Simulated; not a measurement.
# The substitutional impurity C_N in GaN (P6_3mc) at charge 0

Aim: the structure, spin and electronic states of C_N in GaN (P6_3mc) with charge 0. The model is a cell of 72 host atoms with 1 N taken out and 1 C put in.

Main program and level: unnamed code; plane-wave PAW DFT, PBEsol; relaxation of all atoms of a supercell; PAW set soft_1.

## Step 1: Set-up

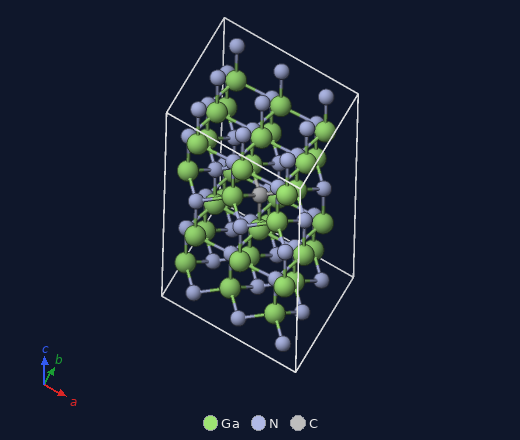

The cell as given, slightly off an axis (gallium green, nitrogen light blue, carbon light grey). Some periodic images of atoms are drawn too.

The cell holds 72 atoms: 36 Ga, 35 N and 1 C. Cell: a = 9.549 Å, b = 9.549 Å, c = 10.371 Å, α = 90.0°, β = 90.0°, γ = 120.0°. It derives from GaN (space group P6_3mc). Nearest the centre at fractional (0.556, 0.444, 0.438): C35 at 0.00 Å, Ga58 at 1.95 Å, Ga26 at 1.95 Å, Ga34 at 1.95 Å, Ga33 at 1.95 Å, N28 at 3.18 Å, N64 at 3.18 Å, N60 at 3.18 Å.

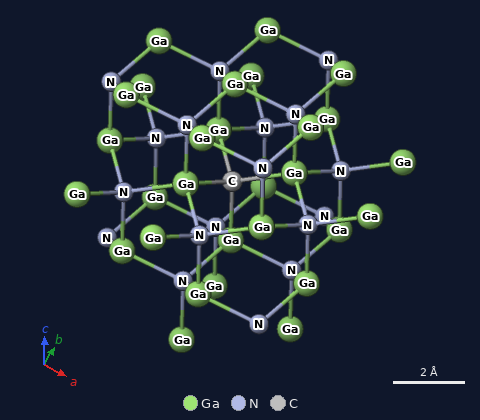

The atoms within 5 Å of the centre.

Coordinates:

```xyz
72
Lattice="9.5486 0.0000 0.0000 -4.7743 8.2693 0.0000 0.0000 0.0000 10.3709" Properties=species:S:1:pos:R:3 pbc="T T T"
Ga    1.5914    0.9188    2.5885
Ga    0.0000    1.8376    5.1812
N     1.5914    0.9188    4.5415
N     0.0000    1.8376    1.9488
Ga    1.5914    0.9188    7.7739
Ga    0.0000    1.8376   10.3667
N     1.5914    0.9188    9.7270
N     0.0000    1.8376    7.1343
Ga    0.0000    3.6752    2.5885
Ga   -1.5915    4.5941    5.1812
N     0.0000    3.6752    4.5415
N    -1.5915    4.5941    1.9488
Ga    0.0000    3.6752    7.7739
Ga   -1.5915    4.5941   10.3667
N     0.0000    3.6752    9.7270
N    -1.5915    4.5941    7.1343
Ga   -1.5915    6.4317    2.5885
Ga   -3.1829    7.3505    5.1812
N    -1.5915    6.4317    4.5415
N    -3.1829    7.3505    1.9488
Ga   -1.5915    6.4317    7.7739
Ga   -3.1829    7.3505   10.3667
N    -1.5915    6.4317    9.7270
N    -3.1829    7.3505    7.1343
Ga    4.7743    0.9188    2.5885
Ga    3.1828    1.8376    5.1812
N     4.7743    0.9188    4.5415
N     3.1828    1.8376    1.9488
Ga    4.7743    0.9188    7.7739
Ga    3.1828    1.8376   10.3667
N     4.7743    0.9188    9.7270
N     3.1828    1.8376    7.1343
Ga    3.1829    3.6752    2.5885
Ga    1.5914    4.5941    5.1812
C     3.1829    3.6752    4.5415
N     1.5914    4.5941    1.9488
Ga    3.1829    3.6752    7.7739
Ga    1.5914    4.5941   10.3667
N     3.1829    3.6752    9.7270
N     1.5914    4.5941    7.1343
Ga    1.5915    6.4317    2.5885
Ga    0.0000    7.3505    5.1812
N     1.5915    6.4317    4.5415
N     0.0000    7.3505    1.9488
Ga    1.5915    6.4317    7.7739
Ga    0.0000    7.3505   10.3667
N     1.5915    6.4317    9.7270
N     0.0000    7.3505    7.1343
Ga    7.9572    0.9188    2.5885
Ga    6.3658    1.8376    5.1812
N     7.9572    0.9188    4.5415
N     6.3658    1.8376    1.9488
Ga    7.9572    0.9188    7.7739
Ga    6.3658    1.8376   10.3667
N     7.9572    0.9188    9.7270
N     6.3658    1.8376    7.1343
Ga    6.3658    3.6752    2.5885
Ga    4.7743    4.5941    5.1812
N     6.3658    3.6752    4.5415
N     4.7743    4.5941    1.9488
Ga    6.3658    3.6752    7.7739
Ga    4.7743    4.5941   10.3667
N     6.3658    3.6752    9.7270
N     4.7743    4.5941    7.1343
Ga    4.7743    6.4317    2.5885
Ga    3.1829    7.3505    5.1812
N     4.7743    6.4317    4.5415
N     3.1829    7.3505    1.9488
Ga    4.7743    6.4317    7.7739
Ga    3.1829    7.3505   10.3667
N     4.7743    6.4317    9.7270
N     3.1829    7.3505    7.1343
```

Known beforehand: the electronic dielectric constant, (5.83, 5.83, 6.02), and the static one, (10.10, 10.10, 11.18), computed on the host (DFPT, PBEsol).

The cell's shortest repeat is 9.5 Å.

The run is spin-polarised, with the moment locked to 1 μB.

## Step 2: Geometry, PBEsol

Each atom starts 0.04 Å or so off its site in a random direction: a symmetric start keeps its symmetry, and would miss off-centre moves and Jahn–Teller distortions. Forces are taken at one point at (¼, ¼, ¼). The electron count is odd, so at least one spin is unpaired; this run locks the moment at 1 μB.

The input, q0_M1.relax/input.yaml:

```yaml
crystal:
  lattice:
    - [3.18286191, 0.0, 0.0]
    - [-1.59143095, 2.75643927, 0.0]
    - [0.0, 0.0, 5.18546213]
  atoms:
    - { symbol: Ga, position: [0.666667, 0.333333, 0.499179] }
    - { symbol: Ga, position: [0.333333, 0.666667, 0.999179] }
    - { symbol: "N", position: [0.666667, 0.333333, 0.875821] }
    - { symbol: "N", position: [0.333333, 0.666667, 0.375821] }
  supercell: [3, 3, 2]
  defects: [{ substitution: { at: 34, symbol: C } }]
basis:
  ecutwfc: 420
  xc_grid: 2
hamiltonian:
  xc: pbesol
  pseudopotentials: { kind: paw, paw: { folder: soft_1 }, xc_functional: pbe }
kpoints:
  mp_grid: { grid: [1, 1, 1], shift: [0.25, 0.25, 0.25] }
magnetization:
  spin_polarized: true
  initial_magnetization: 1
  spin_locking: { lock_magnetization: hard }
scf:
  occupations: { method: fixed }
  max_iter: 60
output:
  forces: true
  charged_corrections:
    epsilon: [5.83, 5.83, 6.02]
    static_epsilon: [10.1, 10.1, 11.18]
    defect_position: [0.555556, 0.444444, 0.43791]
relax:
  f_tol: 0.015
  max_steps: 60
  random_displacement: { amplitude: 0.04, seed: 5341 }
checkpoint:
  write: "../q0_M1.relax.run"
  compress: false
  write_wavefunctions: true
  write_every: 100000
```

The run is started by

```bash
dft run input.yaml --threads 32 --pin off --max-ram 84787MiB --backend cuda --events-out ev --progress --plain --runs-dir out --max-vram 78GiB
```

Numbers of over 12 decimals in the logs are rounded to 6 here.

Output:

```text
[... repeated set-up lines and file paths are left out, and long positions are rounded to six places ...]
Engine: dft, aarch64-unknown-linux-gnu
Pseudopotentials: kind: paw
Pseudopotential: Ga, paw, valence charge 13, recommended cutoff 420 eV (normal), soft_1/Ga.paw
Pseudopotential: N, paw, valence charge 5, recommended cutoff 420 eV (normal), soft_1/N.paw
Pseudopotential: C, paw, valence charge 4, recommended cutoff 420 eV (normal), soft_1/C.paw
Functional definition: PBEsol
  exchange = pbesol_x
  correlation = pbesol_c
[...]
Crystal: 72 atoms, lattice volume = 818.891 Å³
Basis set: ecut = 420 eV, 15995 PW (Γ), exchange–correlation on 128×128×144 points (8 copies of the dense FFT grid, shifted against one another)
Bands: 396, of which v1, the nominal top of the filled ones, is band 324 counted from 1 (323 counted from 0)
Symmetry: 1 space group operations
k-points: 1
Non-local potential: Ga, projectors of the file, l = 0: 2, l = 1: 2, l = 2: 3, l = 3: 1
Non-local potential: N, projectors of the file, l = 0: 2, l = 1: 2, l = 2: 1
Non-local potential: C, projectors of the file, l = 0: 2, l = 1: 2, l = 2: 1
PAW form: soft (Blöchl's): semilocal exchange-correlation on the pseudo side does not see the compensation charge
PAW frozen core: Ga, regenerated for the run's functional, and the local potential with it (the file was generated under x = pbe(κ = 0.804, μ = 0.219515), c = pbe(β = 0.066725))
PAW frozen core: N, regenerated for the run's functional, and the local potential with it (the file was generated under x = pbe(κ = 0.804, μ = 0.219515), c = pbe(β = 0.066725))
PAW frozen core: C, regenerated for the run's functional, and the local potential with it (the file was generated under x = pbe(κ = 0.804, μ = 0.219515), c = pbe(β = 0.066725))
PAW one-centre angular grid: Ga, 590 points (default); XC on 64 Gauss nodes
PAW one-centre angular grid: N, 110 points (default); XC on 64 Gauss nodes
PAW one-centre angular grid: C, 110 points (default); XC on 64 Gauss nodes
Initial density: superposition of atomic densities (chi_scale 0.1, normalization cell, long waves kept (reshape's long-wave potential 0.24 eV rms))
Starting moments: Σ|m| = 1 μB on 72 of 72 sites
Initial wavefunctions: pseudopotential atomic-orbital guess
[...]
Functional: x = pbesol(κ = 0.804, μ = 0.123457), c = pbesol(β = 0.046)
SCF iter   1: F=—  HF=-148310.319926 eV  |Δ(HF+E_count)|=         —  Δρ=5.20e-2 (↑5.17e-2 ↓5.20e-2)  dr2=8.47e1  dr2_m=3.72e-2  M=1.000 μB ∫|m|=1.028 μB  Hψ=2044
preconditioner: auto → Resta (q_TF=auto, 2.623 Å⁻¹)  ε∞=4.9  [insulator: Δε(μ)=0.085 eV  Ē_g=16.755 eV  n_scr=236 (ndim 8)  ℏωp=33.0 eV  f_vac=0.000  ε∞_Penn≈4.9]
spin=Collinear: Resta preconditioning applied to the charge; magnetization (m = ρ↑ − ρ↓) channel mixes plain (no charge-response kernel on spin).
SCF iter   2: F=—  HF=-148294.731402 eV  |Δ(HF+E_count)|=    1.56e1  Δρ=3.20e-2 (↑3.16e-2 ↓3.20e-2)  dr2=2.79e1  dr2_m=1.55e-2  M=1.000 μB ∫|m|=1.043 μB  Hψ=1098
[...]
SCF iter  11: F=-148287.818043 eV  HF=-148287.818045 eV  |Δ(HF+E_count)|=   1.43e-6  Δρ=8.31e-6 (↑7.37e-6 ↓8.31e-6)  dr2=2.07e-6  dr2_m=1.64e-8  M=1.000 μB ∫|m|=1.112 μB  Hψ=2090
SCF 1 converged in 11 iterations: F = -148287.818043 eV  dr2 = 2.07e-6
  greatest PAW one-centre occupation: 0.996 electrons in one spin orbital (limit 2), on the Ga atom at site 24 (counted from 0), in its partial waves of l = 2
relax step   1: F+E_penalty+E_count = -148287.81804347 eV  Δ(F+E_penalty+E_count) = +0.000e0 eV  max|allowed force component| = 1.285e0 eV/Å  Δτ_max = 0.0000 Å  (11 SCF iters, dr2 threshold 5.63e-6 eV, accepted)
[... the SCF cycles and remarks between the steps are left out from here to the last step ...]
relax step   2: F+E_penalty+E_count = -148288.53198404 eV  Δ(F+E_penalty+E_count) = -7.139e-1 eV  max|allowed force component| = 6.674e-1 eV/Å  Δτ_max = 0.0521 Å  (6 SCF iters, dr2 threshold 1.00e-4 eV, accepted)
relax step   3: F+E_penalty+E_count = -148288.73825633 eV  Δ(F+E_penalty+E_count) = -2.063e-1 eV  max|allowed force component| = 1.485e-1 eV/Å  Δτ_max = 0.0386 Å  (7 SCF iters, dr2 threshold 2.78e-5 eV, accepted)
relax step   4: F+E_penalty+E_count = -148288.74272475 eV  Δ(F+E_penalty+E_count) = -4.468e-3 eV  max|allowed force component| = 1.994e-2 eV/Å  Δτ_max = 0.0122 Å  (6 SCF iters, dr2 threshold 1.38e-6 eV, accepted)
[...]
SCF iter   1: F=—  HF=-148288.740221 eV  |Δ(HF+E_count)|=         —  Δρ=1.18e-4 (↑1.03e-4 ↓1.18e-4)  dr2=1.46e-4  dr2_m=4.29e-6  M=1.000 μB ∫|m|=1.110 μB  Hψ=1789
[...]
SCF iter   2: F=—  HF=-148288.740205 eV  |Δ(HF+E_count)|=   1.60e-5  Δρ=8.06e-5 (↑7.14e-5 ↓8.06e-5)  dr2=6.46e-5  dr2_m=2.08e-6  M=1.000 μB ∫|m|=1.110 μB  Hψ=864
SCF iter   3: F=—  HF=-148288.742904 eV  |Δ(HF+E_count)|=   2.70e-3  Δρ=1.72e-5 (↑1.15e-5 ↓1.72e-5)  dr2=4.65e-6  dr2_m=2.91e-7  M=1.000 μB ∫|m|=1.110 μB  Hψ=1239
SCF iter   4: F=—  HF=-148288.742904 eV  |Δ(HF+E_count)|=   1.89e-7  Δρ=4.98e-6 (↑4.41e-6 ↓4.98e-6)  dr2=6.81e-7  dr2_m=2.81e-8  M=1.000 μB ∫|m|=1.110 μB  Hψ=1240
SCF iter   5: F=—  HF=-148288.742904 eV  |Δ(HF+E_count)|=   5.05e-8  Δρ=3.59e-6 (↑2.45e-6 ↓3.59e-6)  dr2=3.59e-7  dr2_m=8.58e-9  M=1.000 μB ∫|m|=1.110 μB  Hψ=1307
SCF iter   6: F=-148288.742904 eV  HF=-148288.742904 eV  |Δ(HF+E_count)|=   7.22e-8  Δρ=4.84e-7 (↑4.56e-7 ↓4.84e-7)  dr2=6.77e-9  dr2_m=2.07e-10  M=1.000 μB ∫|m|=1.110 μB  Hψ=2107
SCF 5 converged in 6 iterations: F = -148288.742904 eV  dr2 = 6.77e-9
relax step   5: F+E_penalty+E_count = -148288.74290433 eV  Δ(F+E_penalty+E_count) = -1.796e-4 eV  max|allowed force component| = 1.058e-2 eV/Å  Δτ_max = 0.0017 Å  (6 SCF iters, accepted)
[...]
NSCF: frozen V_eff on 1 k-points
the band table was solved once a step of the walk had ended and its energy, with any forces and stress, was formed, with the checks that follow a solve (3757 applications of the Hamiltonian). They found nothing against the state; [...]
SCF converged after 6 iterations
Stability checked in part: among states of this total moment the steps that led to this state did not find it unstable. No probe was made; neither looks for a lower state of another moment (fixed_total_moment; see scf.lower_state_search)
Magnetization: 1.0000 μB (324.0000 up, 323.0000 down)
Absolute magnetization: 1.1119 μB (∫|ρ↑−ρ↓|, with the PAW one-centre terms)
Spin contamination: 0.0018 ħ² per cell (⟨S²⟩ above its minimum at these occupations)
Per-site moments (μB) at R_I (Å): [(0.000170772, 0.801774), (0.000338087, 0.801647), (0.010177, 0.794749), [... 6 left out ...]
Free energy (F): -148288.742904 eV
Harris-Foulkes:  -148288.742904 eV  (|F-HF|=4.13e-9)
Internal energy: -148288.742904 eV  (E = F + TS)
E sigma→0 (E₀):  -148288.742904 eV
Fermi energy:    9.479181 (↑ 9.411515, ↓ 9.479181) eV
--- Per-component energies (eV) ---
  E_band       = -249.361401
  E_kinetic    = 8613.130762
  E_local      = -50806.527928  (includes V_loc(G=0)·N_el)
  E_nonlocal   = -1950.461430
  E_hartree    = 32124.526740
  E_xc         = -4358.111516
  E_vxc        = -4690.200432  (∫ρ·V_xc dr)
  E_paw        = -74849.060803  (= ΣΔE_a)
  E_vpaw       = -15664.381020  (= ΣTr[D̂ρ^β])
  E_aug_tail   = 0.024519  (compensation charges beyond the density's cutoff)
  E_ewald      = -57094.335056
  E_core_change = 32.071807  (= ΣΔE_core)
  E_smearing   = -0.000000  (= −TS)
  E_closure    = 0.000000  (closes the sum)
  Σ components = -148288.742904   (vs F -148288.742904, Δ=0.00e0)
--- Forces (eV/Å), atoms counted from 1 ---
  atom   1  Ga    -0.00101569    -0.00056121    -0.00279309
  atom   2  Ga    -0.00050647     0.00043973     0.00049141
  [... 4 atoms left out ...]
  [... 66 more lines of this table ...]
  max |Σ_I F_I| component: 2.95e-5 eV/Å
--- Band table (eV) ---
  k-point 0 ↑: bands = ["-6.1934", "-6.0029", "-5.9566", "-5.9023", "-5.7654", "-5.7197", "-5.6182", "-5.6057", "-5.5796", "-5.5272", [... rest cut ...]
  k-point 0 ↓: bands = ["-6.1786", "-5.9841", "-5.9448", "-5.8850", "-5.7473", "-5.7032", "-5.6007", "-5.5889", "-5.5713", "-5.5113", [... rest cut ...]
--- Relaxed structure (5 steps of the walk, 5 accepted, 0 SCFs on fresh bases) ---
  F+E_penalty+E_count = -148288.74290433 eV   max|allowed force component| = 1.058e-2 eV/Å
  atoms:
    - { symbol: Ga, position: [0.222711, 0.110755, 0.250106] }
    - { symbol: Ga, position: [0.109673, 0.221660, 0.500091] }
    [... 4 atoms left out ...]
  [... 66 more lines of this table ...]
```

It took 5.1 s on 1 × NVIDIA GB200 with 32 threads of Arm Neoverse V2, shared host; peak memory 1.7 GiB; 19 s of CPU time.

The steps of the relaxation:

```
step  energy less that of the first step (eV)  largest force component (eV/Å)
   1                                   0.0000                          1.2854
   2                                  -0.7139                          0.6674
   3                                  -0.9202                          0.1485
   4                                  -0.9247                          0.0199
   5                                  -0.9249                          0.0106
```

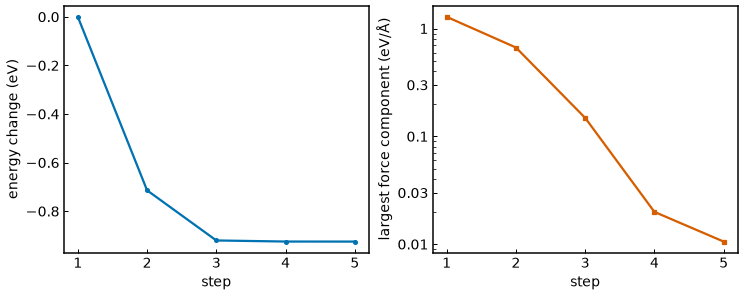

Energy and largest force along the relaxation.

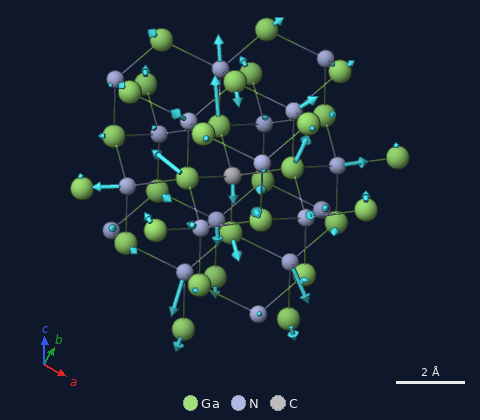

Displacements in the relaxation from the typed sites near the centre, exaggerated, the mean shift taken out; the longest in the cell stands for 0.04 Å.

The atoms that moved most (Å, from the sites as typed, ahead of the random displacement, the mean shift of all atoms taken out):

```
atom      dx      dy      dz  length
Ga58  -0.021   0.038   0.008   0.044
Ga26  -0.043  -0.001   0.009   0.043
Ga34  -0.014   0.007   0.040   0.043
 N60   0.018   0.006  -0.036   0.040
 N28   0.005  -0.019  -0.034   0.040
  N3  -0.020  -0.021  -0.002   0.029
 N67   0.008   0.027  -0.003   0.029
 N40  -0.009   0.006   0.026   0.028
```

The largest force component ends at 0.0106 eV/Å, within the tolerance of 0.015 eV/Å. The energy fell by 0.92 eV, counted from the randomly displaced start.

Neighbours of C35 at the end:

```
atom  distance (Å)
Ga33         1.943
Ga26         1.951
Ga58         1.952
Ga34         1.990
 N27         3.169
 N59         3.170
 N36         3.183
 N11         3.197
 N43         3.197
 N28         3.198
 N60         3.199
  N3         3.210
 N67         3.212
 N32         3.214
 N64         3.215
 N40         3.227
```

## Step 3: A series in k-points

The input, q0_M1.kg/input.yaml:

```yaml
crystal:
  checkpoint: "../q0_M1.relax.run"
  host: checkpoint
basis:
  ecutwfc: 420
  xc_grid: 2
hamiltonian:
  xc: pbesol
  pseudopotentials: { kind: paw, paw: { folder: soft_1 }, xc_functional: pbe }
kpoints:
  mp_grid: { grid: [1, 1, 1] }
magnetization:
  spin_polarized: true
  initial_magnetization: 1
  spin_locking: { lock_magnetization: hard }
scf:
  occupations: { method: fixed }
  max_iter: 60
output:
  forces: true
  charged_corrections:
    epsilon: [5.83, 5.83, 6.02]
    static_epsilon: [10.1, 10.1, 11.18]
    defect_position: [0.555556, 0.444444, 0.43791]
  eigenvalues: true
checkpoint:
  read: "../q0_M1.relax.run"
  write: "../q0_M1.kg.run"
  compress: false
  write_wavefunctions: false
  write_every: 100000
```

Single points on the same structure, on 1 × NVIDIA GB200 with 32 threads of Arm Neoverse V2, shared host:

```
                     setting  threads  energy less the last (eV)  largest force (eV/Å)  SCF cycles   time  peak memory (GiB)
         1x1x1 Gamma-centred       32                     5.4120                 0.153          10  1.6 s                1.2
1x1x1 shifted 0.25 0.25 0.25       32                    -1.7173                 0.011           2  1.5 s                1.4
         2x2x2 Gamma-centred       32                     0.0416                 0.312           9  2.9 s                1.5
   2x2x2 shifted 0.5 0.5 0.5       32                    -0.0058                 0.474          10  2.8 s                1.5
         3x3x3 Gamma-centred       32                    -0.0009                 0.284           9  5.7 s                1.9
   4x4x4 shifted 0.5 0.5 0.5       32                     0.0000                 0.267          10   13 s                2.5
```

## Step 4: Outcome

```json
{
 "charge": "0",
 "total moment": "1.00 μB, locked in the input",
 "energy gained in the first finished relaxation of this state as set up": "0.92 eV, from the randomly displaced start",
 "largest displacement from the ideal sites": "0.04 Å",
 "neighbours of C35": "Ga 1.94, Ga 1.95, Ga 1.95, Ga 1.99, N 3.17, N 3.17, N 3.18, N 3.20, N 3.20, N 3.20, N 3.20, N 3.21, N 3.21, N 3.21 Å",
 "move of C35 off its site": "0.02 Å"
}
```

What this shows: At charge 0 the cell relaxes by 0.92 eV from its start (a figure that depends in part on that start) in its first finished relaxation; after the last one (PBEsol) atoms stand up to 0.04 Å from the ideal sites. The energy fell by 0.925 eV from the randomly displaced start; against the sites as typed, Ga58 ends farthest off, by 0.04 Å, once the mean shift is taken out. The character of the states at the filling edge was not obtained, because no run with that analysis finished for this charge. Keep in mind: one k-point off the zone centre stands for the whole zone; PBEsol makes the gap too small and tends to spread out bound carriers.

[Logs are printed without paths, hosts, clocks, repeated set-up lines and the standing remarks that a program may print on its own settings, such as how far it seeks lower states.]

[Hosts, paths, dates, database ids (printed as entryN), source tags and the programs' standing remarks are cut or masked in the printed files.]

[A defect's name tells the site on which it was built; relaxed atoms can leave that site.]

[For some hosts the program warned that the k-mesh of the response run may be too coarse for force constants and the static dielectric constant; such warnings are not shown here.]
